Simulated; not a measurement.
# Al_i (6-fold void) in AlH3 (Fd-3m), charge +1

One charge state (+1) of a self-interstitial in AlH3 (Fd-3m), run in a cell of 64 host atoms with 1 Al put in.

Main program and level: unnamed code; plane-wave PAW DFT, PBEsol; relaxation and single points of a defect supercell at fixed charge in a uniform background.

**1. Starting point**

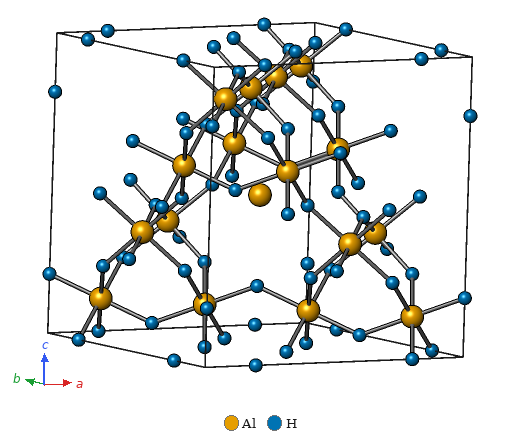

Start, viewed slightly off an axis; aluminium orange, hydrogen blue. Bonds to atoms that aren't drawn are left out. Some periodic images of atoms are drawn too.

The cell holds 65 atoms: 17 Al and 48 H. Its edges and angles: a = 9.021 Å, b = 9.021 Å, c = 9.021 Å, α = 90.0°, β = 90.0°, γ = 90.0°. It derives from AlH3 (space group Fd-3m). Nearest the centre at fractional (0.250, 0.250, 0.250): Al65 at 0.00 Å, H50 at 2.74 Å, H63 at 2.74 Å, H54 at 2.74 Å, H41 at 2.74 Å, H45 at 2.74 Å, H59 at 2.74 Å, H25 at 3.23 Å. The cell carries charge +1.

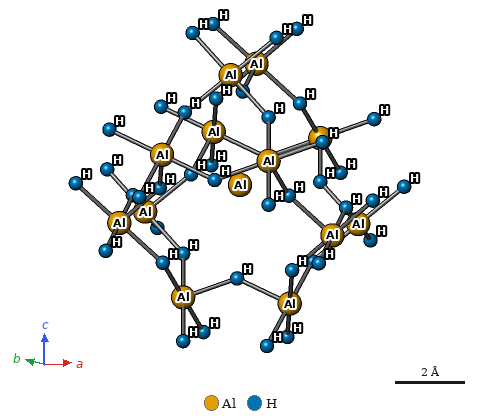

The atoms within 5 Å of the centre.

The host's dielectric constants go in as inputs: 3.61 for the electrons alone, 7.73 with the ions, from a response run on this crystal (DFPT, PBEsol) at that run's own cell.

The cell's shortest repeat is 9.0 Å.

**2. Geometry, PBEsol**

Random displacements of about 0.05 Å break the site symmetry at the start, so that the relaxation can reach a distorted minimum if there is one. Forces are taken at one point at (¼, ¼, ¼). The cell holds 1 electron fewer than the neutral one, with a uniform background that keeps it neutral on the whole.

Contents of qp1.relax/input.yaml:

```yaml
crystal:
  lattice:
    - [9.02102757, 0.0, 0.0]
    - [0.0, 9.02102757, 0.0]
    - [0.0, 0.0, 9.02102757]
  atoms:
    - { symbol: Al, position: [0.125, 0.375, 0.875] }
    - { symbol: Al, position: [0.125, 0.875, 0.375] }
    - { symbol: Al, position: [0.625, 0.375, 0.375] }
    - { symbol: Al, position: [0.625, 0.875, 0.875] }
    - { symbol: Al, position: [0.375, 0.125, 0.875] }
    - { symbol: Al, position: [0.375, 0.625, 0.375] }
    - { symbol: Al, position: [0.875, 0.125, 0.375] }
    - { symbol: Al, position: [0.875, 0.625, 0.875] }
    - { symbol: Al, position: [0.375, 0.375, 0.625] }
    - { symbol: Al, position: [0.375, 0.875, 0.125] }
    - { symbol: Al, position: [0.875, 0.375, 0.125] }
    - { symbol: Al, position: [0.875, 0.875, 0.625] }
    - { symbol: Al, position: [0.125, 0.125, 0.625] }
    - { symbol: Al, position: [0.125, 0.625, 0.125] }
    - { symbol: Al, position: [0.625, 0.125, 0.125] }
    - { symbol: Al, position: [0.625, 0.625, 0.625] }
    - { symbol: H, position: [0.0, 0.0, 0.30329928] }
    - { symbol: H, position: [0.0, 0.5, 0.80329928] }
    - { symbol: H, position: [0.5, 0.0, 0.80329928] }
    - { symbol: H, position: [0.5, 0.5, 0.30329928] }
    - { symbol: H, position: [0.0, 0.0, 0.69670072] }
    - { symbol: H, position: [0.0, 0.5, 0.19670072] }
    - { symbol: H, position: [0.5, 0.0, 0.19670072] }
    - { symbol: H, position: [0.5, 0.5, 0.69670072] }
    - { symbol: H, position: [0.0, 0.30329928, 0.0] }
    - { symbol: H, position: [0.0, 0.80329928, 0.5] }
    - { symbol: H, position: [0.5, 0.30329928, 0.5] }
    - { symbol: H, position: [0.5, 0.80329928, 0.0] }
    - { symbol: H, position: [0.0, 0.19670072, 0.5] }
    - { symbol: H, position: [0.0, 0.69670072, 0.0] }
    - { symbol: H, position: [0.5, 0.19670072, 0.0] }
    - { symbol: H, position: [0.5, 0.69670072, 0.5] }
    - { symbol: H, position: [0.30329928, 0.0, 0.0] }
    - { symbol: H, position: [0.30329928, 0.5, 0.5] }
    - { symbol: H, position: [0.80329928, 0.0, 0.5] }
    - { symbol: H, position: [0.80329928, 0.5, 0.0] }
    - { symbol: H, position: [0.19670072, 0.0, 0.5] }
    - { symbol: H, position: [0.19670072, 0.5, 0.0] }
    - { symbol: H, position: [0.69670072, 0.0, 0.0] }
    - { symbol: H, position: [0.69670072, 0.5, 0.5] }
    - { symbol: H, position: [0.25, 0.25, 0.94670072] }
    - { symbol: H, position: [0.25, 0.75, 0.44670072] }
    - { symbol: H, position: [0.75, 0.25, 0.44670072] }
    - { symbol: H, position: [0.75, 0.75, 0.94670072] }
    - { symbol: H, position: [0.25, 0.25, 0.55329928] }
    - { symbol: H, position: [0.25, 0.75, 0.05329928] }
    - { symbol: H, position: [0.75, 0.25, 0.05329928] }
    - { symbol: H, position: [0.75, 0.75, 0.55329928] }
    - { symbol: H, position: [0.25, 0.44670072, 0.75] }
    - { symbol: H, position: [0.25, 0.94670072, 0.25] }
    - { symbol: H, position: [0.75, 0.44670072, 0.25] }
    - { symbol: H, position: [0.75, 0.94670072, 0.75] }
    - { symbol: H, position: [0.25, 0.05329928, 0.75] }
    - { symbol: H, position: [0.25, 0.55329928, 0.25] }
    - { symbol: H, position: [0.75, 0.05329928, 0.25] }
    - { symbol: H, position: [0.75, 0.55329928, 0.75] }
    - { symbol: H, position: [0.44670072, 0.25, 0.75] }
    - { symbol: H, position: [0.44670072, 0.75, 0.25] }
    - { symbol: H, position: [0.94670072, 0.25, 0.25] }
    - { symbol: H, position: [0.94670072, 0.75, 0.75] }
    - { symbol: H, position: [0.05329928, 0.25, 0.75] }
    - { symbol: H, position: [0.05329928, 0.75, 0.25] }
    - { symbol: H, position: [0.55329928, 0.25, 0.25] }
    - { symbol: H, position: [0.55329928, 0.75, 0.75] }
    - { symbol: Al, position: [0.25, 0.25, 0.25] }
  host:
    repeats: [1, 1, 1]
    atoms:
      - { symbol: Al, position: [0.125, 0.375, 0.875] }
      - { symbol: Al, position: [0.125, 0.875, 0.375] }
      # ... 62 more atoms of the perfect host
total_charge: 1
basis:
  ecutwfc: 420
  xc_grid: 2
hamiltonian:
  xc: pbesol
kpoints:
  mp_grid: { grid: [1, 1, 1], shift: [0.25, 0.25, 0.25] }
scf:
  occupations: { method: fixed }
  max_iter: 80
output:
  forces: true
  charged_corrections:
    epsilon: 3.61
    static_epsilon: 7.73
    defect_position: [0.25, 0.25, 0.25]
relax:
  f_tol: 0.02
  max_steps: 80
  random_displacement: { amplitude: 0.05, seed: 70 }
checkpoint:
  write: "../qp1.relax.run"
  compress: false
  write_wavefunctions: true
  write_every: 100000
```

Command:

```bash
dft run input.yaml --threads 4 --pin off --max-ram 7536MiB --backend cpu --events-out ev --progress --plain --runs-dir out
```

Numbers of over 12 decimals in the logs are rounded to 6 here.

What it wrote:

```text
[... repeated set-up lines and file paths are left out, and long positions are rounded to six places ...]
Engine: dft, aarch64-unknown-linux-gnu
Pseudopotentials: kind: paw
Pseudopotential: Al, paw, valence charge 3, recommended cutoff 420 eV (normal), Al.paw
Pseudopotential: H, paw, valence charge 1, recommended cutoff 420 eV (normal), H.paw
Functional definition: PBEsol
  exchange = pbesol_x
  correlation = pbesol_c
Crystal: 65 atoms, lattice volume = 734.122 Å³
Basis set: ecut = 420 eV, 14363 PW (Γ), exchange–correlation on 128×128×128 points (8 copies of the dense FFT grid, shifted against one another)
Bands: 114, of which v1, the nominal top of the filled ones, is band 49 counted from 1 (48 counted from 0)
Symmetry: 1 space group operations
k-points: 1
Non-local potential: Al, projectors of the file, l = 0: 2, l = 1: 2, l = 2: 1
Non-local potential: H, projectors of the file, l = 0: 2, l = 1: 1
PAW form: soft (Blöchl's): semilocal exchange-correlation on the pseudo side does not see the compensation charge
PAW frozen core: Al, regenerated for the run's functional, and the local potential with it (the file was generated under x = pbe(κ = 0.804, μ = 0.219515), c = pbe(β = 0.066725))
PAW one-centre angular grid: Al, 110 points (default); XC on 64 Gauss nodes
PAW one-centre angular grid: H, 110 points (default); XC on 64 Gauss nodes
Initial density: superposition of atomic densities (neutral atoms scaled as one to the charged cell's electrons: chi_scale 0, normalization atom), corrected by the library's trained network
Initial wavefunctions: pseudopotential atomic-orbital guess
Functional: x = pbesol(κ = 0.804, μ = 0.123457), c = pbesol(β = 0.046)
SCF iter   1: F=—  HF=-9667.001305 eV  |F-HF|=—  |Δ(HF+E_count)|=         —  Δρ=6.60e-3  dr2=3.66e-1  ethr=1.77e-3  ⟨swp⟩=6.0  Hψ=389  notcnv=0  defer=62
preconditioner: auto → Resta (q_TF=auto, 1.950 Å⁻¹)  ε∞=2.6  [insulator: Δε(μ)=2.917 eV  Ē_g=10.670 eV  n_scr=80 (ndim 8)  ℏωp=13.6 eV  f_vac=0.129  ε∞_Penn≈2.6  vacuum switching on, ρ_ref=8.3e-3 e/Å³]
SCF iter   2: F=—  HF=-9666.900731 eV  |F-HF|=—  |Δ(HF+E_count)|=   1.01e-1  Δρ=2.90e-3  dr2=7.28e-2  ethr=3.74e-4  ⟨swp⟩=2.0  Hψ=125  notcnv=0  defer=62
SCF iter   3: F=—  HF=-9666.878166 eV  |F-HF|=—  |Δ(HF+E_count)|=   2.26e-2  Δρ=2.95e-4  dr2=8.36e-4  ethr=7.43e-5  ⟨swp⟩=3.0  Hψ=105  notcnv=0  defer=63
SCF iter   4: F=—  HF=-9666.878551 eV  |F-HF|=—  |Δ(HF+E_count)|=   3.85e-4  Δρ=8.08e-5  dr2=8.38e-5  ethr=8.53e-7  ⟨swp⟩=2.0  Hψ=165  notcnv=0  defer=63
iter 5 did not close the SCF: its close was put off for the readings that it lacked (scf_convergence_deferred on its scf_iter line)
SCF iter   5: F=-9666.878543 eV  HF=-9666.878543 eV  |F-HF|=3.65e-8  |Δ(HF+E_count)|=   7.83e-6  Δρ=1.59e-5  dr2=2.55e-6  ethr=8.55e-8  ⟨swp⟩=2.0  Hψ=89  notcnv=0  defer=63
SCF iter   6: F=-9666.878544 eV  HF=-9666.878544 eV  |F-HF|=2.87e-8  |Δ(HF+E_count)|=   8.22e-7  Δρ=3.60e-6  dr2=2.12e-7  ethr=2.60e-9  ⟨swp⟩=2.0  Hψ=255  notcnv=0
SCF 1 converged in 6 iterations: F = -9666.878544 eV  dr2 = 2.12e-7
  greatest PAW one-centre occupation: 0.631 electrons in one spin orbital (limit 2), on the Al atom at site 64 (counted from 0), in its partial waves of l = 0
relax step   1: F+E_penalty+E_count = -9666.87854363 eV  Δ(F+E_penalty+E_count) = +0.000e0 eV  max|allowed force component| = 1.491e0 eV/Å  Δτ_max = 0.0000 Å  (6 SCF iters, dr2 threshold 1.00e-5 eV, accepted)
[... the SCF cycles and remarks between the steps are left out from here to the last step ...]
relax step   2: F+E_penalty+E_count = -9667.58702467 eV  Δ(F+E_penalty+E_count) = -7.085e-1 eV  max|allowed force component| = 3.305e-1 eV/Å  Δτ_max = 0.0983 Å  (4 SCF iters, dr2 threshold 1.00e-4 eV, accepted)
relax step   3: F+E_penalty+E_count = -9667.69171698 eV  Δ(F+E_penalty+E_count) = -1.047e-1 eV  max|allowed force component| = 1.543e-1 eV/Å  Δτ_max = 0.2000 Å  (5 SCF iters, dr2 threshold 6.83e-6 eV, accepted)
relax step   4: F+E_penalty+E_count = -9667.74728731 eV  Δ(F+E_penalty+E_count) = -5.557e-2 eV  max|allowed force component| = 1.926e-1 eV/Å  Δτ_max = 0.2000 Å  (5 SCF iters, dr2 threshold 1.49e-6 eV, accepted)
relax step   5: F+E_penalty+E_count = -9667.79362245 eV  Δ(F+E_penalty+E_count) = -4.634e-2 eV  max|allowed force component| = 2.032e-1 eV/Å  Δτ_max = 0.1953 Å  (5 SCF iters, dr2 threshold 8.09e-6 eV, accepted)
relax step   6: F+E_penalty+E_count = -9667.83397829 eV  Δ(F+E_penalty+E_count) = -4.036e-2 eV  max|allowed force component| = 2.120e-1 eV/Å  Δτ_max = 0.1955 Å  (4 SCF iters, dr2 threshold 4.13e-5 eV, accepted)
relax step   7: F+E_penalty+E_count = -9667.88316404 eV  Δ(F+E_penalty+E_count) = -4.919e-2 eV  max|allowed force component| = 1.682e-1 eV/Å  Δτ_max = 0.2000 Å  (4 SCF iters, dr2 threshold 4.50e-5 eV, accepted)
relax step   8: F+E_penalty+E_count = -9667.93393658 eV  Δ(F+E_penalty+E_count) = -5.077e-2 eV  max|allowed force component| = 1.101e-1 eV/Å  Δτ_max = 0.1963 Å  (5 SCF iters, dr2 threshold 1.78e-5 eV, accepted)
relax step   9: F+E_penalty+E_count = -9667.94165717 eV  Δ(F+E_penalty+E_count) = -7.721e-3 eV  max|allowed force component| = 1.811e-1 eV/Å  Δτ_max = 0.1921 Å  (5 SCF iters, dr2 threshold 5.20e-6 eV, accepted)
relax step  10: F+E_penalty+E_count = -9667.97463536 eV  Δ(F+E_penalty+E_count) = -3.298e-2 eV  max|allowed force component| = 6.966e-2 eV/Å  Δτ_max = 0.1783 Å  (5 SCF iters, dr2 threshold 1.41e-5 eV, accepted)
relax step  11: F+E_penalty+E_count = -9667.98069913 eV  Δ(F+E_penalty+E_count) = -6.064e-3 eV  max|allowed force component| = 7.233e-2 eV/Å  Δτ_max = 0.1902 Å  (6 SCF iters, dr2 threshold 7.18e-7 eV, accepted)
relax step  12: F+E_penalty+E_count = -9667.98401166 eV  Δ(F+E_penalty+E_count) = -3.313e-3 eV  max|allowed force component| = 3.819e-2 eV/Å  Δτ_max = 0.0460 Å  (5 SCF iters, dr2 threshold 7.74e-7 eV, accepted)
relax step  13: F+E_penalty+E_count = -9667.98509694 eV  Δ(F+E_penalty+E_count) = -1.085e-3 eV  max|allowed force component| = 1.015e-2 eV/Å  Δτ_max = 0.0196 Å  (5 SCF iters, dr2 threshold 4.07e-7 eV, accepted)
iter 1 solved again at ethr=2.11e-11 eV; its pass at ethr=3.10e-3 eV (dr2=2.06e-8 eV) is discarded
SCF iter   1: F=—  HF=-9667.984974 eV  |F-HF|=—  |Δ(HF+E_count)|=         —  Δρ=1.30e-6  dr2=2.11e-8  ethr=2.11e-11  ⟨swp⟩=1.0  Hψ=279  notcnv=0  defer=58
SCF iter   2: F=—  HF=-9667.985097 eV  |F-HF|=—  |Δ(HF+E_count)|=   1.23e-4  Δρ=7.04e-7  dr2=6.08e-9  ethr=2.11e-11  ⟨swp⟩=4.0  Hψ=265  notcnv=0
SCF iter   3: F=-9667.985097 eV  HF=-9667.985097 eV  |F-HF|=2.64e-9  |Δ(HF+E_count)|=   7.02e-9  Δρ=3.12e-7  dr2=1.49e-9  ethr=6.20e-12  ⟨swp⟩=1.0  Hψ=207  notcnv=0
SCF 14 converged in 3 iterations: F = -9667.985097 eV  dr2 = 1.49e-9
relax step  14: F+E_penalty+E_count = -9667.98509695 eV  Δ(F+E_penalty+E_count) = -5.624e-9 eV  max|allowed force component| = 1.018e-2 eV/Å  Δτ_max = 0.0000 Å  (3 SCF iters, accepted)
NSCF: frozen V_eff on 1 k-points
the band table was solved once a step of the walk had ended and its energy, with any forces and stress, was formed, with the checks that follow a solve (862 applications of the Hamiltonian). They found nothing against the state; [...]
SCF converged after 3 iterations
Free energy (F): -9667.985097 eV
Harris-Foulkes:  -9667.985097 eV  (|F-HF|=2.64e-9)
Internal energy: -9667.985097 eV  (E = F + TS)
E sigma→0 (E₀):  -9667.985097 eV
Fermi energy:    0.096019 eV
--- Per-component energies (eV) ---
  E_band       = -369.218775
  E_kinetic    = 1055.991740
  E_local      = -1555.858742  (includes V_loc(G=0)·N_el)
  E_nonlocal   = 237.036362
  E_hartree    = 511.207376
  E_xc         = -1086.068428
  E_vxc        = -1038.063479  (∫ρ·V_xc dr)
  E_paw        = -7753.024874  (= ΣΔE_a)
  E_vpaw       = -90.680305  (= ΣTr[D̂ρ^β])
  E_aug_tail   = -0.059228  (compensation charges beyond the density's cutoff)
  E_ewald      = -1077.534667
  E_core_change = 0.325363  (= ΣΔE_core)
  E_smearing   = -0.000000  (= −TS)
  E_closure    = -0.000000  (closes the sum)
  E_deformation_potential = 7.793218  (in the stress; not in F)
  Σ components = -9667.985097   (vs F -9667.985097, Δ=0.00e0)
--- Forces (eV/Å), atoms counted from 1 ---
  atom   1  Al    -0.00392233    -0.00024860    -0.00682438
  atom   2  Al     0.00026902     0.00076701    -0.00205443
  [... 28 atoms left out ...]
  atom  31  H     -0.00069434    -0.00232952     0.00139076
  [... 5 atoms left out ...]
  atom  37  H     -0.00084004     0.00396633     0.00147944
  atom  38  H     -0.00202020     0.00666151     0.00827490
  [... 2 atoms left out ...]
  atom  41  H      0.00595688    -0.00263700     0.00315369
  [... 3 atoms left out ...]
  atom  45  H      0.00013360    -0.00199388    -0.00037539
  [... 4 atoms left out ...]
  atom  50  H     -0.00009126     0.00498423    -0.00010639
  [... 3 atoms left out ...]
  atom  54  H      0.00061130    -0.00068227     0.00177907
  [... 4 atoms left out ...]
  atom  59  H      0.00246512     0.00221212     0.00282176
  [... 3 atoms left out ...]
  atom  63  H     -0.00083927    -0.00260793    -0.00145211
  [... 1 atom left out ...]
  atom  65  Al     0.00410608    -0.00030544     0.00337118
  max |Σ_I F_I| component: 3.01e-5 eV/Å
--- Charged-cell corrections in eV (Makov–Payne, q = +1.000 e, ε = 7.730) ---
  F (periodic)     = -9667.985097  (uncorrected; the corrections below are reported, never added to it)
  E_corr1          = +0.292948  (monopole, q²α_M/2εL)
  F Makov-Payne    = -9667.692149  (F + E_corr1; no measured alignment; for a localised charge, not one spread in a band: unchecked)
  no potential alignment in this run, which stands beside a crystal: run the host's input off dft write-host-input, and read the two finished runs by dft place-levels (neither reads a slab, a wire or a sheet, whose cell leaves a vacuum)
--- Band table (eV) ---
  k-point 0: bands = ["-8.9305", "-8.3655", "-8.1449", "-8.0797", [... 106 left out ...] "9.7422", "9.8698", "9.9616", "9.9987"]
--- Relaxed structure (14 steps of the walk, 14 accepted, 0 SCFs on fresh bases) ---
  F+E_penalty+E_count = -9667.98509695 eV   max|allowed force component| = 1.018e-2 eV/Å
  atoms:
    - { symbol: Al, position: [0.128626, 0.373195, 0.864355] }
    - { symbol: Al, position: [0.124220, 0.877201, 0.375988] }
    [... 28 atoms left out ...]
    - { symbol: H, position: [0.499538, 0.197202, -0.003694] }
    [... 5 atoms left out ...]
    - { symbol: H, position: [0.198780, 0.004398, 0.495372] }
    - { symbol: H, position: [0.199375, 0.479013, 0.018611] }
    [... 2 atoms left out ...]
    - { symbol: H, position: [0.252517, 0.247937, 0.940629] }
    [... 3 atoms left out ...]
    - { symbol: H, position: [0.244224, 0.256018, 0.554728] }
    [... 4 atoms left out ...]
    - { symbol: H, position: [0.244077, 0.945042, 0.244082] }
    [... 3 atoms left out ...]
    - { symbol: H, position: [0.253624, 0.559275, 0.253697] }
    [... 4 atoms left out ...]
    - { symbol: H, position: [0.940537, 0.247887, 0.252620] }
    [... 3 atoms left out ...]
    - { symbol: H, position: [0.554628, 0.255907, 0.244354] }
    [... 1 atom left out ...]
    - { symbol: Al, position: [0.177811, 0.308651, 0.177790] }
```

It took 34 s on 4 threads of Arm Neoverse V1, shared host; peak memory 0.78 GiB; 2.1 min of CPU time.

Step by step:

| step | energy less that of the first step (eV) | largest force component (eV/Å) |
| --- | --- | --- |
| 1 | 0.0000 | 1.4914 |
| 2 | -0.7085 | 0.3305 |
| 3 | -0.8132 | 0.1543 |
| 4 | -0.8687 | 0.1926 |
| 5 | -0.9151 | 0.2032 |
| 6 | -0.9554 | 0.2120 |
| 7 | -1.0046 | 0.1682 |
| 8 | -1.0554 | 0.1101 |
| 9 | -1.0631 | 0.1811 |
| 10 | -1.0961 | 0.0697 |
| 11 | -1.1022 | 0.0723 |
| 12 | -1.1055 | 0.0382 |
| 13 | -1.1066 | 0.0101 |
| 14 | -1.1066 | 0.0102 |

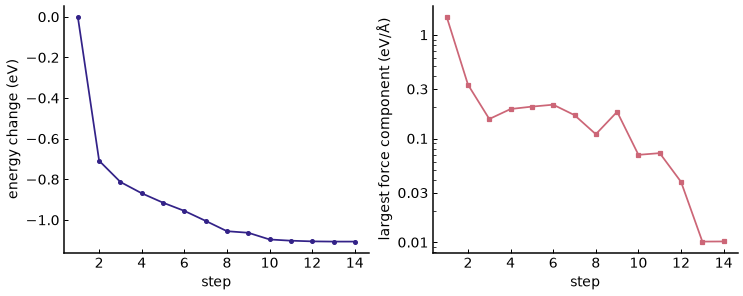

Energy and largest force along the relaxation.

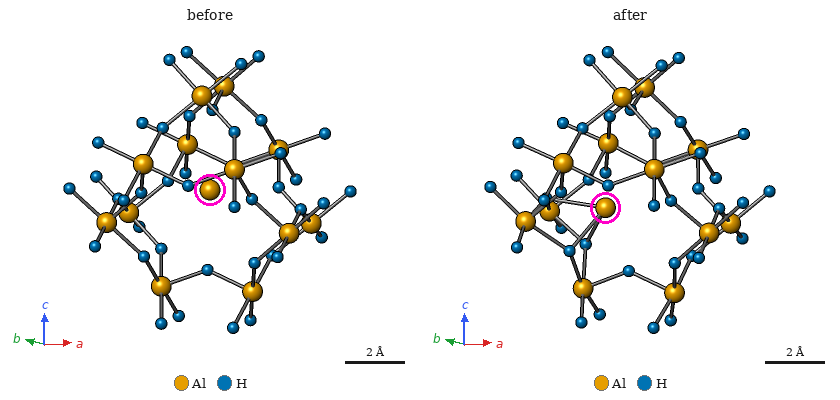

Before and after: the atoms that start within 5 Å of the centre. Al65, which moves most, is ringed if it is among them.

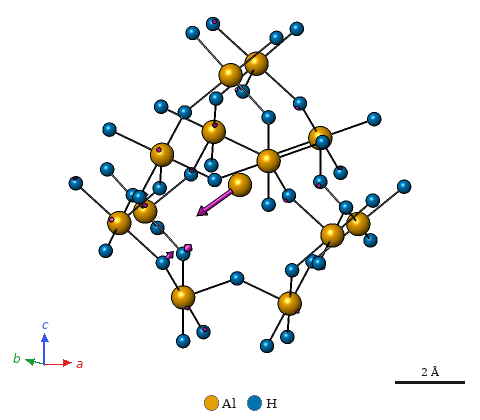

Displacements in the relaxation from the typed sites near the centre, exaggerated, the mean shift taken out; the longest in the cell stands for 1.06 Å.

The atoms that moved most (Å, from the sites as typed, ahead of the random displacement, the mean shift of all atoms taken out):

| atom | dx | dy | dz | length |
| --- | --- | --- | --- | --- |
| Al65 | -0.649 | 0.528 | -0.649 | 1.059 |
| H38 | 0.027 | -0.190 | 0.170 | 0.256 |
| H22 | 0.168 | -0.189 | 0.026 | 0.254 |
| H25 | 0.175 | -0.025 | 0.175 | 0.248 |
| Al11 | -0.094 | -0.017 | 0.036 | 0.102 |
| Al1 | 0.035 | -0.017 | -0.094 | 0.102 |
| Al14 | 0.040 | 0.070 | 0.040 | 0.090 |
| Al6 | 0.046 | 0.061 | 0.046 | 0.089 |

The largest force component ends at 0.0102 eV/Å, within the tolerance of 0.02 eV/Å. The energy fell by 1.11 eV, counted from the randomly displaced start.

Neighbours of Al65 at the end:

| atom | distance (Å) |
| --- | --- |
| H25 | 2.026 |
| H38 | 2.112 |
| H22 | 2.115 |
| H41 | 2.309 |
| H59 | 2.310 |
| H54 | 2.459 |
| Al1 | 2.921 |
| Al11 | 2.922 |

[end of part 1 of 2]

[Logs are printed without paths, hosts, clocks, repeated set-up lines and the standing remarks that a program may print on its own settings, such as how far it seeks lower states.]

[Hosts, paths, dates, database ids (printed as entryN), source tags and the programs' standing remarks are cut or masked in the printed files.]

[A defect's name tells the site on which it was built; relaxed atoms can leave that site.]

[For some hosts the program warned that the k-mesh of the response run may be too coarse for force constants and the static dielectric constant; such warnings are not shown here.]
